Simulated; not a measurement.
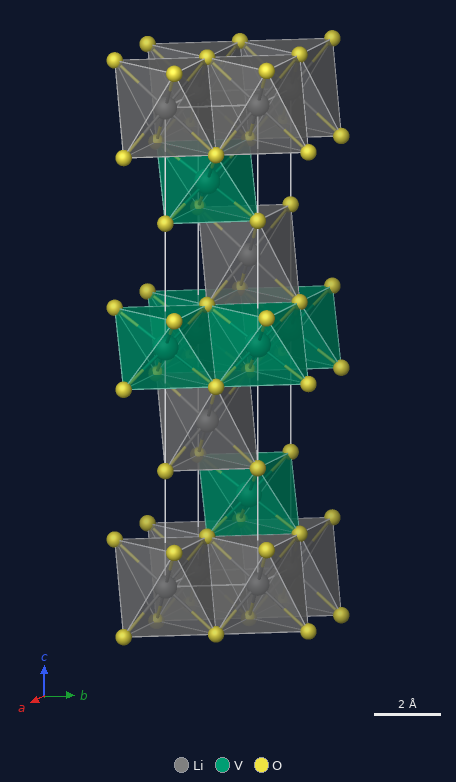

*The structure (polyhedral view of the cell 3 times as large as that of the calculation, set on its symmetry axes, seen slightly off an axis; polyhedra are completed across the faces of the cell). An atom can appear more than once, as a periodic image.*

**LiVO$_{2}$: single-point calculation**

- system: LiVO$_{2}$ (4 atoms in the cell)
- method: DFT PBE+U, scalar-relativistic, plane waves, PAW, Ueff = 3.25 eV on V d, spin-polarised

The structure derives from an entry of the Crystallography Open Database. It belongs to a series of runs on one base structure; here: coarse mesh, to find the state of the open shells.

Input
```yaml
crystal:
  lattice:
    - [1.4291224713, 0.8251042434, 4.9608177921]
    - [-1.4291224713, 0.8251042434, 4.9608177921]
    - [0.0, -1.6502084869, 4.9608177921]
  atoms:
    - { symbol: Li, position: [0.0, 0.0, 0.0] }
    - { symbol: V, position: [0.5, 0.5, 0.5], spin: 2.0 }
    - { symbol: O, position: [0.2418, 0.2418, 0.2418] }
    - { symbol: O, position: [0.7582, 0.7582, 0.7582] }
basis:
  ecutwfc: 420
  ecutrho_ratio: 4
kpoints:
  mp_grid: { grid: [6, 6, 6] }
hamiltonian:
  xc: pbe
  hubbard: { sites: [{ species: V, l: d, u_eff: 3.25 }] }
scf:
  occupations: { method: gaussian, width: 0.05 }
output:
  forces: true
  stress: true
  eigenvalues: true
  populations: true
  hubbard: { sites: [{ species: V, l: d }] }
magnetization:
  spin_polarized: true
```

Command:
```bash
dft run input.yaml --threads 4 --pin off --max-ram 7168MiB --backend cpu --events-out ev --progress --plain --runs-dir out
```

The program's output
```
basis.fft_grid_basis auto: the FFT boxes are laid along the combinations [[1, 0, -1], [0, 1, -1], [0, 0, 1]] of the cell's own vectors, 2.858, 2.858 and 5.228 Å long. The dense box has 20×20×36 points. Along the cell's own vectors, as sized, it would have 36×36×36, 3.24 times as many. Of the 12 symmetry operations that the crystal satisfies within crystal.symmetry.tolerance (time reversal apart; of a slab, those that keep its plane) the dense box along the cell's own vectors carries 12, and the one as laid loses 8 of those. basis.fft_grid_basis: typed keeps the cell's own vectors: state it where this run's energies or levels are differenced outside the engine with another run's, or held beside a run that keeps those vectors.
Li: projections on atomic orbitals take those of the free atom 1s2 2s1, of charge +0.00 (hamiltonian.pseudopotentials.projection_atoms); the dataset's partial waves leave at most 8.9e-11 of an orbital's norm unspanned inside its sphere
V: projections on atomic orbitals take those of the free atom [Ne] 3s2 3p6 3d3 4s2, of charge +0.00 (hamiltonian.pseudopotentials.projection_atoms); the dataset's partial waves leave at most 5.8e-7 of an orbital's norm unspanned inside its sphere
O: projections on atomic orbitals take those of the free atom [He] 2s2 2p4, of charge +0.00 (hamiltonian.pseudopotentials.projection_atoms); the dataset's partial waves leave at most 1.9e-8 of an orbital's norm unspanned inside its sphere
Engine: dft, x86_64-unknown-linux-gnu
Pseudopotentials: kind: paw
Pseudopotential: Li, paw, valence charge 3, recommended cutoff 420 eV (normal), Li.paw
Pseudopotential: V, paw, valence charge 13, recommended cutoff 420 eV (normal), V.paw
Pseudopotential: O, paw, valence charge 6, recommended cutoff 420 eV (normal), O.paw
Functional definition: PBE
  parameter kappa = 0.804
  parameter beta = 0.06672455060314922
  exchange = pbe_x(kappa = kappa, mu = beta*pi^2/3)
  correlation = pbe_c(beta = beta)
Crystal: 4 atoms, lattice volume = 35.098 Å³
Basis set: ecut = 420 eV, 683 PW (Γ), FFT grids on a1−a3, a2−a3, a3, exchange–correlation on 40×40×72 points (8 copies of the dense FFT grid, shifted against one another)
Bands: 19, of which v1, the nominal top of the filled ones, is band 14 counted from 1 (13 counted from 0)
Symmetry: 12 space group operations
Space group: R-3m (ITA 166), of the structure as read, at distance tolerance 3.3e-5 Å
Magnetic group: BNS 166.97 (UNI 1327), of the structure as read, at distance tolerance 3.3e-5 Å
k-points: 32 of 216
Non-local potential: Li, projectors of the file, l = 0: 3, l = 1: 2, l = 2: 1
Non-local potential: V, projectors of the file, l = 0: 3, l = 1: 2, l = 2: 3, l = 3: 1
Non-local potential: O, projectors of the file, l = 0: 2, l = 1: 2, l = 2: 1
PAW form: soft (Blöchl's): semilocal exchange-correlation on the pseudo side does not see the compensation charge
PAW one-centre angular grid: Li, 110 points (default); XC on 64 Gauss nodes
PAW one-centre angular grid: V, 590 points (default); XC on 64 Gauss nodes
PAW one-centre angular grid: O, 110 points (default); XC on 64 Gauss nodes
Initial density: superposition of atomic densities (chi_scale 0.1, normalization cell, long waves kept (reshape's long-wave potential 0.07 eV rms))
Starting moments: Σ|m| = 2 μB on 1 of 4 sites
Initial wavefunctions: pseudopotential atomic-orbital guess
Functional: x = pbe(κ = 0.804, μ = 0.2195149727645171), c = pbe(β = 0.06672455060314922)
SCF iter   1: F=—  HF=-4253.178384 eV  |F-HF|=—  |Δ(HF+E_count)|=         —  Δρ=7.36e-2 (↑7.36e-2 ↓4.75e-2)  dr2=5.21e0  dr2_m=1.87e-1  M=2.000 μB ∫|m|=2.392 μB  β_m=1.00  ethr=3.10e-3  ⟨swp⟩=4.1  Hψ=4790  notcnv=0
preconditioner: auto → none  [insulator: Δε(μ)=0.102 eV  Ē_g=10.645 eV  σ=0.050 eV  W_gap=0.55  n_scr=10 (ndim 8)  ℏωp=26.6 eV  f_vac=0.000  D(μ)=1.63/eV (n_scr^D=16)  ε∞_Penn≈7.2]
SCF iter   2: F=—  HF=-4253.084416 eV  |F-HF|=—  |Δ(HF+E_count)|=   9.40e-2  Δρ=4.66e-2 (↑4.66e-2 ↓2.43e-2)  dr2=1.73e0  dr2_m=8.56e-2  M=2.000 μB ∫|m|=2.152 μB  β_m=0.30  ethr=3.10e-3  ⟨swp⟩=3.0  Hψ=3044  notcnv=0  defer=39
preconditioner: auto → Kerker (q_TF=auto, 2.627 Å⁻¹)  [metal: Δε(μ)=0.005 eV  Ē_g=12.329 eV  σ=0.050 eV  W_gap=0.06  n_scr=10 (ndim 8)  ℏωp=26.6 eV  f_vac=0.000  D(μ)=3.79/eV (n_scr^D=48)]
spin=Collinear: Kerker preconditioning applied to the charge; magnetization (m = ρ↑ − ρ↓) channel mixes plain (no charge-response kernel on spin).
SCF iter   3: F=—  HF=-4252.987231 eV  |F-HF|=—  |Δ(HF+E_count)|=   9.72e-2  Δρ=2.22e-2 (↑2.22e-2 ↓1.48e-2)  dr2=2.44e-1  dr2_m=2.38e-2  M=2.000 μB ∫|m|=2.196 μB  β_m=0.30  ethr=3.10e-3  ⟨swp⟩=2.2  Hψ=2040  notcnv=0  defer=37
SCF iter   4: F=—  HF=-4253.162698 eV  |F-HF|=—  |Δ(HF+E_count)|=   1.75e-1  Δρ=1.43e-2 (↑1.30e-2 ↓1.43e-2)  dr2=1.56e-1  dr2_m=1.37e-2  M=2.000 μB ∫|m|=2.211 μB  β_m=1.00  ethr=8.71e-4  ⟨swp⟩=2.1  Hψ=2303  notcnv=0  defer=33
SCF iter   5: F=—  HF=-4253.255439 eV  |F-HF|=—  |Δ(HF+E_count)|=   9.27e-2  Δρ=1.25e-2 (↑1.25e-2 ↓3.81e-3)  dr2=3.59e-2  dr2_m=1.04e-2  M=2.000 μB ∫|m|=2.154 μB  β_m=0.30  ethr=5.56e-4  ⟨swp⟩=2.4  Hψ=2118  notcnv=0  defer=30
SCF iter   6: F=—  HF=-4253.364928 eV  |F-HF|=—  |Δ(HF+E_count)|=   1.09e-1  Δρ=1.24e-2 (↑1.24e-2 ↓3.36e-3)  dr2=5.97e-2  dr2_m=1.19e-2  M=2.000 μB ∫|m|=2.128 μB  β_m=0.30  ethr=1.28e-4  ⟨swp⟩=2.4  Hψ=2099  notcnv=0  defer=31
SCF iter   7: F=—  HF=-4253.431191 eV  |F-HF|=—  |Δ(HF+E_count)|=   6.63e-2  Δρ=8.91e-3 (↑8.91e-3 ↓2.40e-3)  dr2=7.70e-3  dr2_m=9.67e-3  M=2.000 μB ∫|m|=2.115 μB  β_m=1.00  ethr=1.28e-4  ⟨swp⟩=2.5  Hψ=2061  notcnv=0  defer=29
SCF iter   8: F=—  HF=-4253.487421 eV  |F-HF|=—  |Δ(HF+E_count)|=   5.62e-2  Δρ=3.27e-3 (↑2.65e-3 ↓3.27e-3)  dr2=1.17e-2  dr2_m=6.97e-4  M=2.000 μB ∫|m|=2.097 μB  β_m=0.30  ethr=2.75e-5  ⟨swp⟩=2.0  Hψ=2637  notcnv=0  defer=31
SCF iter   9: F=—  HF=-4253.521566 eV  |F-HF|=—  |Δ(HF+E_count)|=   3.41e-2  Δρ=1.95e-3 (↑1.95e-3 ↓1.95e-3)  dr2=2.70e-4  dr2_m=1.13e-3  M=2.000 μB ∫|m|=2.085 μB  β_m=0.30  ethr=2.75e-5  ⟨swp⟩=2.7  Hψ=2115  notcnv=0  defer=31
Mixer restart at iter 9: flushing history
spin-set hold released at iteration 9 (site moments contracting): the magnetisation degrees of freedom join the quasi-Newton model from the next iteration; the mixer history was flushed
SCF iter  10: F=—  HF=-4253.545153 eV  |F-HF|=—  |Δ(HF+E_count)|=   2.36e-2  Δρ=2.49e-3 (↑2.49e-3 ↓1.54e-3)  dr2=2.92e-4  dr2_m=1.25e-3  M=2.000 μB ∫|m|=2.076 μB  β_m=0.57  ethr=9.66e-7  ⟨swp⟩=2.4  Hψ=1947  notcnv=0  defer=31
SCF iter  11: F=—  HF=-4253.582662 eV  |F-HF|=—  |Δ(HF+E_count)|=   3.75e-2  Δρ=1.40e-3 (↑1.13e-3 ↓1.40e-3)  dr2=3.85e-4  dr2_m=3.25e-4  M=2.000 μB ∫|m|=2.051 μB  β_m=0.67  ethr=9.66e-7  ⟨swp⟩=2.4  Hψ=2384  notcnv=0  defer=31
SCF iter  12: F=—  HF=-4253.583267 eV  |F-HF|=—  |Δ(HF+E_count)|=   6.05e-4  Δρ=8.94e-4 (↑8.94e-4 ↓2.59e-4)  dr2=1.85e-4  dr2_m=8.92e-5  M=2.000 μB ∫|m|=2.046 μB  β_m=0.76  ethr=9.66e-7  ⟨swp⟩=2.0  Hψ=2200  notcnv=0  defer=31
SCF iter  13: F=—  HF=-4253.583345 eV  |F-HF|=—  |Δ(HF+E_count)|=   7.82e-5  Δρ=2.25e-4 (↑2.10e-4 ↓2.25e-4)  dr2=1.45e-5  dr2_m=9.13e-6  M=2.000 μB ∫|m|=2.045 μB  β_m=0.87  ethr=6.60e-7  ⟨swp⟩=2.4  Hψ=1785  notcnv=0  defer=31
SCF iter  14: F=—  HF=-4253.583377 eV  |F-HF|=—  |Δ(HF+E_count)|=   3.13e-5  Δρ=6.95e-5 (↑6.95e-5 ↓2.71e-5)  dr2=1.29e-6  dr2_m=4.44e-7  M=2.000 μB ∫|m|=2.044 μB  β_m=0.93  ethr=5.18e-8  ⟨swp⟩=2.0  Hψ=2040  notcnv=0  defer=32
SCF iter  15: F=—  HF=-4253.583378 eV  |F-HF|=—  |Δ(HF+E_count)|=   1.34e-6  Δρ=1.89e-5 (↑1.89e-5 ↓1.65e-5)  dr2=2.16e-7  dr2_m=3.99e-8  M=2.000 μB ∫|m|=2.044 μB  β_m=0.97  ethr=4.60e-9  ⟨swp⟩=2.0  Hψ=1862  notcnv=0  defer=32
iter 16 met the thresholds in force, and the SCF goes on: an eigenvalue changes by 1.15 meV, over its tolerance of 0.50 meV (output.eigenvalues, Limitations)
SCF iter  16: F=-4253.583378 eV  HF=-4253.583378 eV  |F-HF|=4.31e-8  |Δ(HF+E_count)|=   9.38e-8  Δρ=5.70e-6 (↑5.70e-6 ↓4.86e-6)  dr2=5.38e-8  dr2_m=1.07e-9  M=2.000 μB ∫|m|=2.044 μB  β_m=0.98  ethr=3.57e-10  ⟨swp⟩=6.8  Hψ=4722  notcnv=0
SCF iter  17: F=-4253.583378 eV  HF=-4253.583378 eV  |F-HF|=2.08e-9  |Δ(HF+E_count)|=   6.69e-9  Δρ=1.71e-6 (↑1.71e-6 ↓1.11e-6)  dr2=4.10e-9  dr2_m=7.68e-11  M=2.000 μB ∫|m|=2.044 μB  ethr=1.92e-10  ⟨swp⟩=1.6  Hψ=3608  notcnv=0
SCF 1 converged in 17 iterations: F = -4253.583378 eV  dr2 = 4.10e-9
  greatest PAW one-centre occupation: 1.000 electrons in one spin orbital (limit 2), on the Li atom at site 0 (counted from 0), in its partial waves of l = 0
Symmetry: 4 space group operations
k-points: 68 of 216
Initial density: read from a saved state, or passed on in memory by an earlier SCF of this step, an earlier step, the calling program or the single point that the run made first
Starting moments: Σ|m| = 2 μB on 1 of 4 sites; this step starts from the density that it was given
Initial wavefunctions: those read from a saved state, or passed on in memory by an earlier step or the calling program
iter 1 solved again at ethr=1.46e-11 eV; its pass at ethr=3.57e-6 eV (dr2=4.10e-9 eV) is discarded
SCF iter   1: F=—  HF=-4253.583378 eV  |F-HF|=—  |Δ(HF+E_count)|=         —  Δρ=1.71e-6 (↑1.71e-6 ↓1.11e-6)  dr2=4.10e-9  dr2_m=7.69e-11  M=2.000 μB ∫|m|=2.044 μB  ethr=1.46e-11  ⟨swp⟩=1.0  Hψ=13802  notcnv=0
preconditioner: auto → none  [insulator: Δε(μ)=1.884 eV  Ē_g=11.890 eV  σ=0.050 eV  W_gap=1.00  n_scr=10 (ndim 8)  ℏωp=26.6 eV  f_vac=0.000  D(μ)=0.00/eV (n_scr^D=0)  ε∞_Penn≈6.0]
SCF iter   2: F=—  HF=-4253.583379 eV  |F-HF|=—  |Δ(HF+E_count)|=   4.35e-7  Δρ=9.72e-5 (↑9.72e-5 ↓5.44e-5)  dr2=5.61e-6  dr2_m=2.28e-7  M=2.000 μB ∫|m|=2.044 μB  ethr=3.57e-6  ⟨swp⟩=1.0  Hψ=10006  notcnv=0
SCF iter   3: F=—  HF=-4253.583378 eV  |F-HF|=—  |Δ(HF+E_count)|=   4.69e-7  Δρ=1.10e-5 (↑1.10e-5 ↓5.85e-6)  dr2=8.26e-8  dr2_m=3.36e-9  M=2.000 μB ∫|m|=2.044 μB  ethr=3.57e-10  ⟨swp⟩=1.1  Hψ=5724  notcnv=0
SCF iter   4: F=-4253.583378 eV  HF=-4253.583378 eV  |F-HF|=2.73e-11  |Δ(HF+E_count)|=   3.37e-8  Δρ=3.21e-7 (↑3.21e-7 ↓2.42e-7)  dr2=5.29e-11  dr2_m=6.60e-12  M=2.000 μB ∫|m|=2.044 μB  ethr=3.57e-10  ⟨swp⟩=1.0  Hψ=5712  notcnv=0
an SCF along what the orbitals of the run's state read of its open shells (or to have them read: on a GPU, or by another smearing), with 8 of the crystal's symmetry operations given up (68 k-points in place of 32), reached no lower state that the run goes on to. This is no proof of a minimum
SCF converged after 17 iterations
an eigenvalue changed by more than its tolerance at an iteration that met the thresholds in force, so the SCF went on 1 time: the last check found none over its tolerance
Magnetization: 2.0000 μB (15.0000 up, 13.0000 down)
Absolute magnetization: 2.0446 μB (∫|ρ↑−ρ↓|, with the PAW one-centre terms)
Spin contamination: 0.0095 ħ² per cell (⟨S²⟩ above its minimum at these occupations)
Per-site moments (μB) at R_I (Å): [(-0.0009817197400144755, 0.8826813188970123), (1.5179686760789048, 0.8222614527526112), (0.017227106939924117, 0.8222614527526114), (0.017227106939924516, 0.8222614527526112)]
Free energy (F): -4253.583378 eV
Harris-Foulkes:  -4253.583378 eV  (|F-HF|=2.08e-9)
Internal energy: -4253.583378 eV  (E = F + TS)
E sigma→0 (E₀):  -4253.583378 eV
Fermi energy:    11.658026 eV
--- Per-component energies (eV) ---
  E_band       = -271.188893
  E_kinetic    = 713.703381
  E_local      = -2106.318067  (includes V_loc(G=0)·N_el)
  E_nonlocal   = 18.537371
  E_hartree    = 878.648737
  E_xc         = -290.775219
  E_vxc        = -370.207654  (∫ρ·V_xc dr)
  E_hubbard    = 1.892951  (on-site DFT+U / exact-exchange correction)
  E_vhub       = -1.697449  (the Hubbard potential's part of the band-sum identity)
  E_paw        = -1451.114189  (= ΣΔE_a)
  E_vpaw       = -282.509806  (= ΣTr[D̂ρ^β])
  E_aug_tail   = 0.005262  (compensation charges beyond the density's cutoff)
  E_ewald      = -2018.163605
  E_smearing   = -0.000000  (= −TS)
  E_closure    = 0.000000  (closes the sum)
  Σ components = -4253.583378   (vs F -4253.583378, Δ=0.00e0)
--- Forces (eV/Å), atoms counted from 1 ---
  atom   1  Li     0.00000000     0.00000000    -0.00000000
  atom   2  V      0.00000000     0.00000000     0.00000000
  atom   3  O      0.00000000    -0.00000000     0.93250759
  atom   4  O     -0.00000000     0.00000000    -0.93250759
  max |Σ_I F_I| component: 3.47e-18 eV/Å
--- Stress (GPa, compression-positive) ---
       20.472282       0.000000      -0.000000
        0.000000      20.472282       0.000000
       -0.000000       0.000000       6.227191
  P = ⅓ Tr σ = 15.7239 GPa (157.239 kbar)
--- Band table (eV; the first three rows and the last of 64) ---
  k-point 0 ↑: bands = ["-54.2261", "-34.1398", "-28.3102", "-27.7979", "-27.7979", "-8.7553", "-7.3727", "4.1259", "6.1896", "6.1896", "8.2408", "8.7375", "8.7375", "9.1501", "9.1501", "12.5987", "15.0578", "15.0578", "15.8953"]
  k-point 1 ↑: bands = ["-54.2124", "-34.1326", "-28.2857", "-27.9133", "-27.8223", "-8.4372", "-7.3706", "4.5277", "5.4708", "6.4175", "7.0295", "7.7577", "8.4419", "9.6462", "10.0315", "12.6940", "14.5956", "15.0235", "16.9848"]
  k-point 2 ↑: bands = ["-54.1837", "-34.1182", "-28.2374", "-28.1383", "-27.8707", "-7.8073", "-7.3099", "4.1634", "5.4020", "5.7079", "6.3422", "7.5641", "7.6853", "9.7648", "10.5323", "12.9065", "14.8011", "15.0548", "18.7799"]
  k-point 31 ↓: bands = ["-52.3688", "-34.1430", "-26.9335", "-25.7283", "-25.7283", "-8.5314", "-7.4997", "5.4134", "6.7562", "6.7562", "6.7910", "8.7307", "8.7307", "13.9022", "14.4056", "14.4056", "15.9820", "15.9820", "17.6066"]
Occupation matrices written to [file]
--- Löwdin populations: 4 sites ---
  site symbol       q [e]    m [muB]
     0     Li      2.2743     0.0043
     1      V     11.7510     1.9589
     2      O      6.9116     0.0136
     3      O      6.9116     0.0136
  spilling = 0.005412 (of n_electrons = 28.000000)
--- Occupation matrices: 1 shell (run DFT+U table (all-electron-ortho-atomic); ε = 1.27e-3) ---
  V1 d_3D: site group D3d (-3m)
  V1 d_3D up     Tr n = 2.6587  λ = 0.168 0.267 0.267 0.978 0.978  [z2 1.00 (T2g 1.00) A1g(1.00) | 2× xz 0.29 (Eg 0.99) Eg(1.00) | 2× x2-y2 0.29 (T2g 0.99) Eg(1.00)]
  V1 d_3D dn     Tr n = 0.7156  λ = 0.086 0.086 0.097 0.224 0.224  [2× x2-y2 0.32 (T2g 1.00) Eg(1.00) | z2 1.00 (T2g 1.00) A1g(1.00) | 2× xz 0.32 (Eg 1.00) Eg(1.00)]
  Tr n, λ and their labels are of the run-group-symmetrised matrices; stabiliser: 12 of 24 elements of G0×{1,Θ} (closed), max defect 1.7e-15 at τ = 2.7e-4
```

File populations.tsv
```
# site	symbol	l	j	q_up	q_dn
# orbitals = lowdin
# n_electrons = 28.000000
# spilling = 0.005412
# projection_atom_Li: 1s2 2s1
# projection_atom_V: [Ne] 3s2 3p6 3d3 4s2
# projection_atom_O: [He] 2s2 2p4
0	Li	0_1S	-	0.977289	0.977096
0	Li	0_2S	-	0.162032	0.157923
1	V	0_3S	-	0.991237	0.991171
1	V	0_4S	-	0.204360	0.188420
1	V	1_3P	-	2.995337	2.995129
1	V	2_3D	-	2.664007	0.721330
2	O	0_2S	-	0.882983	0.882988
2	O	1_2P	-	2.579589	2.566009
3	O	0_2S	-	0.882983	0.882988
3	O	1_2P	-	2.579589	2.566009
```

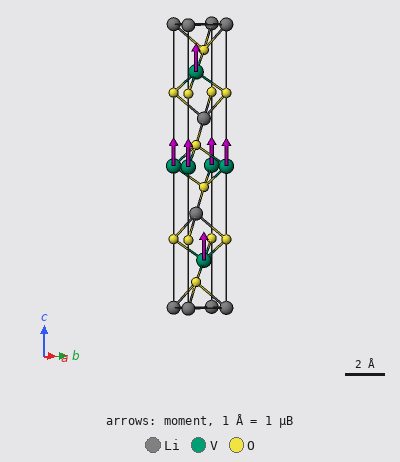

*Magnetic moments of the sites as pink arrows (ball-and-stick view of the cell 3 times as large as that of the calculation, set on its symmetry axes, seen at an oblique angle); small moments hardly show. The run is collinear, so the axis drawn is arbitrary.*

Site moments: V2 (1.52 μB). They are counted near the atoms and needn't add up to the moment of the cell. Atoms are counted from 1 in the order of the input.

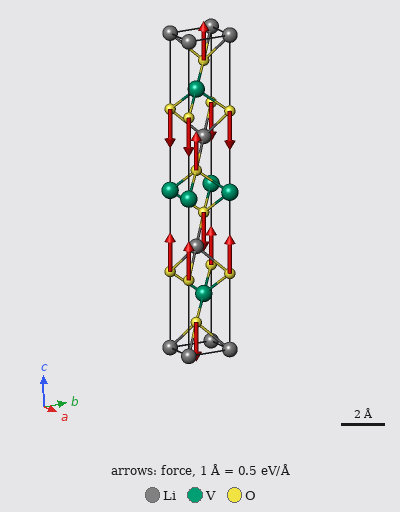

*Forces on the atoms as red arrows (ball-and-stick view of the cell 3 times as large as that of the calculation, set on its symmetry axes, seen at an oblique angle).*

The largest act on O3, O4 (0.93 eV/Å). Atoms are counted from 1 in the order of the input and aren't labelled in the picture. The geometry is not a stationary point of this energy.

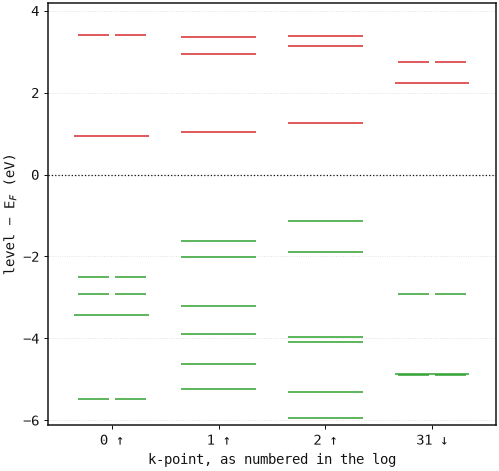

*Kohn–Sham levels near the Fermi level (dotted) at the few k-points that the log prints; levels within 0.02 eV of each other stand side by side.*

Among these points the highest filled and lowest empty levels are 2.07 eV apart; the gap on the full mesh, 1.88 eV, has an edge at a point that isn't printed.

Key numbers

- outcome: converged
- space group (tolerance 0.01 Å): R-3m (166)
- electrons treated: 28
- free energy: −4253.5834 eV
- Fermi energy: 11.658 eV
- gap on the k-point mesh: 1.88 eV
- net moment of the cell: 2.00 μB
- integrated absolute moment: 2.04 μB
- pressure: 15.72 GPa
- largest force (length of the vector): 0.933 eV/Å
- hardware: 4 threads of Intel Xeon (Sapphire Rapids), 32 GiB of memory available, shared host
- wall time: 10 s (CPU time 30 s)
- peak memory: 0.61 GiB
